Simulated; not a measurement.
# Na interstitial in ZnS: how the atoms around it move

A Na interstitial in ZnS, a crystal with space group F4̄3m: neutral, in a supercell of 55 atoms whose total spin moment was set to 1 μB. The atoms were relaxed with r²SCAN.

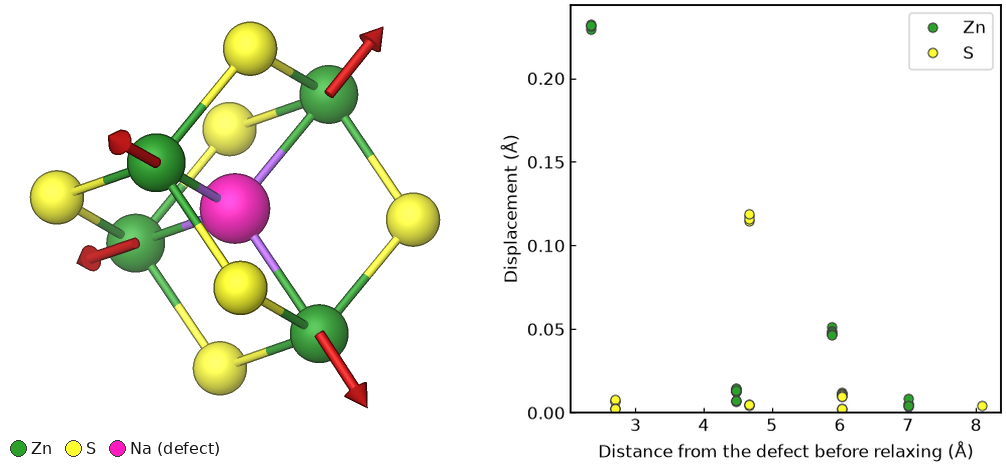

Left: the surroundings of the defect before relaxing, with arrows 6 times as long as the displacements. Right: how far each other atom moves.

The nearest neighbours of the Na atom are four Zn. Their distance from it grows from 2.33 to 2.57 Å on average. The largest displacement of another atom is 0.23 Å; beyond 5.7 Å, half the shortest distance between a defect and its periodic image, no atom moves by more than 0.06 Å.

Run time: 11 min on 4 threads of Intel Xeon Platinum 8259CL at 2.50GHz (Skylake/Cascade Lake), shared host (relaxation of atoms, r2SCAN, spin-polarised, NaZn27S27, 55 atoms, k-mesh 1×1×1, cutoff 500 eV).
